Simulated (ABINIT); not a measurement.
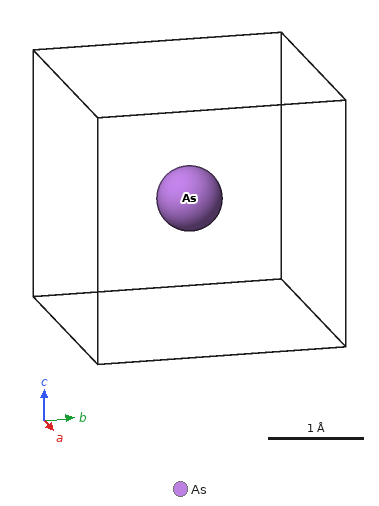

Fig. 1: The structure as given in the input (ball-and-stick view of the cell of the calculation, seen slightly off an axis). An atom can appear more than once, as a periodic image. Near neighbours in the periodic cell (some may lie outside the picture): As has 6 As at 2.70 Å.

**As: elastic calculation (part 1 of 2)**

System: As (Pm-3m, 1 atom in the cell).
Method: Kohn-Sham DFT of a periodic cell, PBEsol, PseudoDojo NC SR PBEsol v0.4.1 standard, no spin polarisation (ABINIT 10.8.3).

The structure derives from a Materials Project entry.

The input
```
# Datasets
ndtset 2

# Pseudopotentials
pp_dirpath "./"
pseudos "As.upf"

# Structure
acell 5.1009278071 5.1009278071 5.1009278071
rprim
     1.0000000000     0.0000000000     0.0000000000
     0.0000000000     1.0000000000     0.0000000000
     0.0000000000     0.0000000000     1.0000000000
ntypat 1
znucl 33
natom 1
typat 1
chkprim 0
chksymtnons 0
tolsym 1.0e-6
xred
            1/2            1/2            1/2

# Plane-wave basis
ecut 42.0
ecutsm 0.5

# k points
ngkpt 8 8 8
nshiftk 1
shiftk 0.5 0.5 0.5

# Exchange and correlation
ixc -116133

# Bands and occupations
nband 16
occopt 3
tsmear 0.00183747

# SCF cycle
nstep 80

# Output
prteig 0
prtebands 0
prtwf 0
prtden 0
prtpot 0

# Dataset 1: ground state
kptopt1 1
tolvrs1 1.0e-15
prtwf1 1
tolwfr1 1.0e-14
nbdbuf1 4
nline1 6

# Dataset 2: response at q = 0 to atomic displacements, strain
rfphon2 1
rfstrs2 3
rfatpol2 1 1
rfdir2 1 1 1
getwfk2 1
kptopt2 2
nqpt2 1
qpt2 0.0 0.0 0.0
tolvrs2 1.0e-9
```

File mrgddb.in
```
merged_DDB
As
2
runo_DS1_DDB
runo_DS2_DDB
```

File anaddb.abi
```
ddb_filepath "merged_DDB"
output_file "anaddb.abo"
outdata_prefix "ana"
asr 1
chneut 0
dipdip 0
dieflag 0
enunit 0
elaflag 5
instrflag 1
eivec 1
nph1l 1
qph1l 0.0 0.0 0.0 1.0
```

Machine: 4 threads of Arm Neoverse V2, 24 GiB of memory available, shared host.

Launched with:
```bash
mpirun --bind-to none -np 4 abinit run.abi > log 2>&1
mrgddb < mrgddb.in > mrgddb.log 2>&1
anaddb anaddb.abi > anaddb.log 2>&1
```

The program's output
```
.Version 10.8.3 of ABINIT
 DATASET    1 : space group Pm -3 m (#221); Bravais cP (primitive cubic)
================================================================================
 Values of the parameters that define the memory need for DATASET  1.
     intxc =       0    ionmov =       0      iscf =       7    lmnmax =       6
     lnmax =       6     mgfft =      30  mpssoang =       3    mqgrid =    3001
     natom =       1  nloc_mem =       1    nspden =       1   nspinor =       1
    nsppol =       1      nsym =      48    n1xccc =    2501    ntypat =       1
    occopt =       3   xclevel =       2
       mpw =        1749          nfft =       27000          nkpt =          20
================================================================================
================================================================================

 DATASET    2 : space group Pm -3 m (#221); Bravais cP (primitive cubic)
================================================================================
 Values of the parameters that define the memory need for DATASET  2 (RF).
     intxc =       0      iscf =       7    lmnmax =       6     lnmax =       6
     mgfft =      30  mpssoang =       3    mqgrid =    3001     natom =       1
  nloc_mem =       1    nspden =       1   nspinor =       1    nsppol =       1
      nsym =      48    n1xccc =    2501    ntypat =       1    occopt =       3
   xclevel =       2
      nfft =       27000          nkpt =         256
================================================================================
================================================================================

--------------------------------------------------------------------------------
------------- Echo of variables that govern the present computation ------------
--------------------------------------------------------------------------------
 -outvars: echo values of preprocessed input variables --------
            acell      5.1009278071E+00  5.1009278071E+00  5.1009278071E+00 Bohr
              amu      7.49215900E+01
          chkprim           0
      chksymtnons           0
             ecut      4.20000000E+01 Hartree
           ecutsm      5.00000000E-01 Hartree
           getwfk1          0
           getwfk2          1
              ixc     -116133
           jdtset        1    2
                       outvar_i_n : Printing only first  50 k-points.
           kptopt1          1
           kptopt2          2
         kptrlatt        8    0    0      0    8    0      0    0    8
          kptrlen      4.08074225E+01
            natom           1
            nband1         16
            nband2         16
           nbdbuf1          4
           nbdbuf2          2
           ndtset           2
            ngfft          30      30      30
             nkpt1         20
             nkpt2        256
            nline1          6
            nline2          4
             nqpt1          0
             nqpt2          1
            nstep          80
             nsym          48
           ntypat           1
                       prtocc : prtvol=0, do not print more k-points.
           occopt           3
        optdriver1          0
        optdriver2          1
           prtden           0
        prtebands           0
           prteig           0
            prtwf1          1
            prtwf2          0
           rfphon1          0
           rfphon2          1
           rfstrs1          0
           rfstrs2          3
           shiftk      5.00000000E-01  5.00000000E-01  5.00000000E-01
          spgroup         221
           tolsym      1.00000000E-06
           tolvrs1     1.00000000E-15
           tolvrs2     1.00000000E-09
           tolwfr1     1.00000000E-14
           tolwfr2     0.00000000E+00
           tsmear      1.83747000E-03 Hartree
            typat      1
                       outvars : Printing only first  50 k-points.
           xangst      1.3496473741E+00  1.3496473741E+00  1.3496473741E+00
            xcart      2.5504639035E+00  2.5504639035E+00  2.5504639035E+00
             xred      5.0000000000E-01  5.0000000000E-01  5.0000000000E-01
            znucl       33.00000

================================================================================

 chkinp: Checking input parameters for consistency, jdtset=   1.

 chkinp: Checking input parameters for consistency, jdtset=   2.

================================================================================
== DATASET  1 ==================================================================

--- !DatasetInfo
iteration_state: {dtset: 1, }
dimensions: {natom: 1, nkpt: 20, mband: 16, nsppol: 1, nspinor: 1, nspden: 1, mpw: 1749, }
cutoff_energies: {ecut:  42.0, pawecutdg:  -1.0, }
electrons: {nelect:   1.50000000E+01, charge:   0.00000000E+00, occopt:   3.00000000E+00, tsmear:   1.83747000E-03, }
meta: {optdriver: 0, ionmov: 0, optcell: 0, iscf: 7, paral_kgb: 0, }
...

 Real(R)+Recip(G) space primitive vectors, cartesian coordinates (Bohr,Bohr^-1):
 R(1)=  5.1009278  0.0000000  0.0000000  G(1)=  0.1960428  0.0000000  0.0000000
 R(2)=  0.0000000  5.1009278  0.0000000  G(2)=  0.0000000  0.1960428  0.0000000
 R(3)=  0.0000000  0.0000000  5.1009278  G(3)=  0.0000000  0.0000000  0.1960428
 Unit cell volume ucvol=  1.3272341E+02 bohr^3
 Angles (23,13,12)=  9.00000000E+01  9.00000000E+01  9.00000000E+01 degrees

 getcut: wavevector=  0.0000  0.0000  0.0000  ngfft=  30  30  30
         ecut(hartree)=     42.000   => boxcut(ratio)=   2.01596

--- Pseudopotential description ------------------------------------------------
- pspini: atom type   1  psp file is ./As.upf
  33.00000  15.00000  180301                  znucl, zion, pspdat
12 -116133 2 -1 1342                          pspcod,pspxc,lmax,lloc,mmax
     nproj     2     2     2

   4.31873304E+02                                ecore*ucvol(ha*bohr**3)
--------------------------------------------------------------------------------

================================================================================

--- !BeginCycle
iteration_state: {dtset: 1, }
solver: {iscf: 7, nstep: 80, nline: 6, wfoptalg: 0, }
tolerances: {tolwfr: 1.00E-14, tolvrs: 1.00E-15, }
...

     iter   Etot(hartree)      deltaE(h)  residm     vres2
 ETOT  1  -105.91163637125    -1.059E+02 5.354E-02 6.007E-01
 ETOT  2  -105.93053866047    -1.890E-02 8.059E-08 5.587E-02
 ETOT  3  -105.93055206506    -1.340E-05 6.849E-07 5.087E-04
 ETOT  4  -105.93055212644    -6.138E-08 6.436E-09 8.717E-06
 ETOT  5  -105.93055212743    -9.954E-10 1.232E-10 1.261E-06
 ETOT  6  -105.93055212757    -1.349E-10 3.379E-11 4.666E-09
 ETOT  7  -105.93055212757     2.800E-12 5.844E-14 5.374E-12
 ETOT  8  -105.93055212757    -3.936E-12 7.318E-15 4.703E-14
 ETOT  9  -105.93055212757    -6.537E-13 7.247E-15 7.465E-16

 At SCF step    9  max residual=  7.25E-15 < tolwfr=  1.00E-14 AND vres2   =  7.46E-16 < tolvrs=  1.00E-15 =>converged.

 Cartesian components of stress tensor (hartree/bohr^3)
  sigma(1 1)=  4.87730989E-05  sigma(3 2)=  0.00000000E+00
  sigma(2 2)=  4.87730989E-05  sigma(3 1)=  0.00000000E+00
  sigma(3 3)=  4.87730989E-05  sigma(2 1)=  0.00000000E+00

--- !ResultsGS
iteration_state: {dtset: 1, }
comment   : Summary of ground state results
lattice_vectors:
- [  5.1009278,   0.0000000,   0.0000000, ]
- [  0.0000000,   5.1009278,   0.0000000, ]
- [  0.0000000,   0.0000000,   5.1009278, ]
lattice_lengths: [   5.10093,    5.10093,    5.10093, ]
lattice_angles: [ 90.000,  90.000,  90.000, ] # degrees, (23, 13, 12)
lattice_volume:   1.3272341E+02
convergence: {deltae: -6.537E-13, res2:  7.465E-16, residm:  7.247E-15, diffor: null, }
etotal    :  -1.05930552E+02
entropy   :   0.00000000E+00
fermie    :   2.24940179E-01
cartesian_stress_tensor: # hartree/bohr^3
- [  4.87730989E-05,   0.00000000E+00,   0.00000000E+00, ]
- [  0.00000000E+00,   4.87730989E-05,   0.00000000E+00, ]
- [  0.00000000E+00,   0.00000000E+00,   4.87730989E-05, ]
pressure_GPa:  -1.4350E+00
xred      :
- [  5.0000E-01,   5.0000E-01,   5.0000E-01, As]
cartesian_forces: # hartree/bohr
- [ -0.00000000E+00,  -0.00000000E+00,  -0.00000000E+00, ]
force_length_stats: {min:   0.00000000E+00, max:   0.00000000E+00, mean:   0.00000000E+00, }
...

 Integrated electronic density in atomic spheres:
 ------------------------------------------------
 Atom  Sphere_radius  Integrated_density
    1        2.00000         12.27318433
================================================================================

 ----iterations are completed or convergence reached----

 Mean square residual over all n,k,spin=   45.358E-17; max=  72.473E-16
 reduced coordinates (array xred) for    1 atoms
       0.500000000000      0.500000000000      0.500000000000
 rms dE/dt=  0.0000E+00; max dE/dt=  0.0000E+00; dE/dt below (all hartree)
    1       0.000000000000      0.000000000000      0.000000000000

 cartesian coordinates (angstrom) at end:
    1      1.34964737407375     1.34964737407375     1.34964737407375

 cartesian forces (hartree/bohr) at end:
    1     -0.00000000000000    -0.00000000000000    -0.00000000000000
 frms,max,avg= 0.0000000E+00 0.0000000E+00   0.000E+00  0.000E+00  0.000E+00 h/b

 cartesian forces (eV/Angstrom) at end:
    1     -0.00000000000000    -0.00000000000000    -0.00000000000000
 frms,max,avg= 0.0000000E+00 0.0000000E+00   0.000E+00  0.000E+00  0.000E+00 e/A
 length scales=  5.100927807100  5.100927807100  5.100927807100 bohr
              =  2.699294748148  2.699294748148  2.699294748148 angstroms
 Fermi (or HOMO) energy (hartree) =   0.22494   Average Vxc (hartree)=  -0.42140
 Eigenvalues (hartree) for nkpt=  20  k points:
 kpt#   1, nband= 16, wtk=  0.01563, kpt=  0.0625  0.0625  0.0625 (reduced coord)
  -1.10215   -1.10215   -1.09872   -1.09872   -1.09872   -0.32198    0.34062    0.34062
   0.35208    0.58933    0.58933    0.64222    1.07126    1.07524    1.07524    1.23943
      occupation numbers for kpt#   1
   2.00000    2.00000    2.00000    2.00000    2.00000    2.00000    0.00000    0.00000
   0.00000    0.00000    0.00000    0.00000    0.00000    0.00000    0.00000    0.00000
 prteigrs : prtvol=0 or 1, do not print more k-points.

--- !EnergyTerms
iteration_state     : {dtset: 1, }
comment             : Components of total free energy in Hartree
kinetic             :  7.62104787570434E+01
hartree             :  2.80410526466207E+01
xc                  : -2.35137273063081E+01
Ewald energy        : -6.25760603781305E+01
psp_core            :  3.25393465743664E+00
local_psp           : -7.50498739471380E+01
non_local_psp       : -5.22963361957075E+01
internal            : -1.05930531766183E+02
'-kT*entropy'       : -2.03613865645498E-05
total_energy        : -1.05930552127570E+02
total_energy_eV     : -2.88251716919333E+03
band_energy         : -1.10256639956734E+01
...

 Cartesian components of stress tensor (hartree/bohr^3)
  sigma(1 1)=  4.87730989E-05  sigma(3 2)=  0.00000000E+00
  sigma(2 2)=  4.87730989E-05  sigma(3 1)=  0.00000000E+00
  sigma(3 3)=  4.87730989E-05  sigma(2 1)=  0.00000000E+00

-Cartesian components of stress tensor (GPa)         [Pressure= -1.4350E+00 GPa]
- sigma(1 1)=  1.43495411E+00  sigma(3 2)=  0.00000000E+00
- sigma(2 2)=  1.43495411E+00  sigma(3 1)=  0.00000000E+00
- sigma(3 3)=  1.43495411E+00  sigma(2 1)=  0.00000000E+00

================================================================================
== DATASET  2 ==================================================================

--- !DatasetInfo
iteration_state: {dtset: 2, }
dimensions: {natom: 1, nkpt: 256, mband: 16, nsppol: 1, nspinor: 1, nspden: 1, mpw: 1749, }
cutoff_energies: {ecut:  42.0, pawecutdg:  -1.0, }
electrons: {nelect:   1.50000000E+01, charge:   0.00000000E+00, occopt:   3.00000000E+00, tsmear:   1.83747000E-03, }
meta: {optdriver: 1, rfphon: 1, rfstrs: 3, }
...

 mkfilename : getwfk/=0, take file _WFK from output of DATASET   1.

 Real(R)+Recip(G) space primitive vectors, cartesian coordinates (Bohr,Bohr^-1):
 R(1)=  5.1009278  0.0000000  0.0000000  G(1)=  0.1960428  0.0000000  0.0000000
 R(2)=  0.0000000  5.1009278  0.0000000  G(2)=  0.0000000  0.1960428  0.0000000
 R(3)=  0.0000000  0.0000000  5.1009278  G(3)=  0.0000000  0.0000000  0.1960428
 Unit cell volume ucvol=  1.3272341E+02 bohr^3
 Angles (23,13,12)=  9.00000000E+01  9.00000000E+01  9.00000000E+01 degrees
 setup1 : take into account q-point for computing boxcut.

 getcut: wavevector=  0.0000  0.0000  0.0000  ngfft=  30  30  30
         ecut(hartree)=     42.000   => boxcut(ratio)=   2.01596
--------------------------------------------------------------------------------

 symkchk : k-point set has full space-group symmetry.

 ==>  initialize data related to q vector <==
```

The PBEsol elastic-constant run behind this took 49 s of wall time on 4 MPI ranks of Arm Neoverse V2. The machine was shared with other jobs.
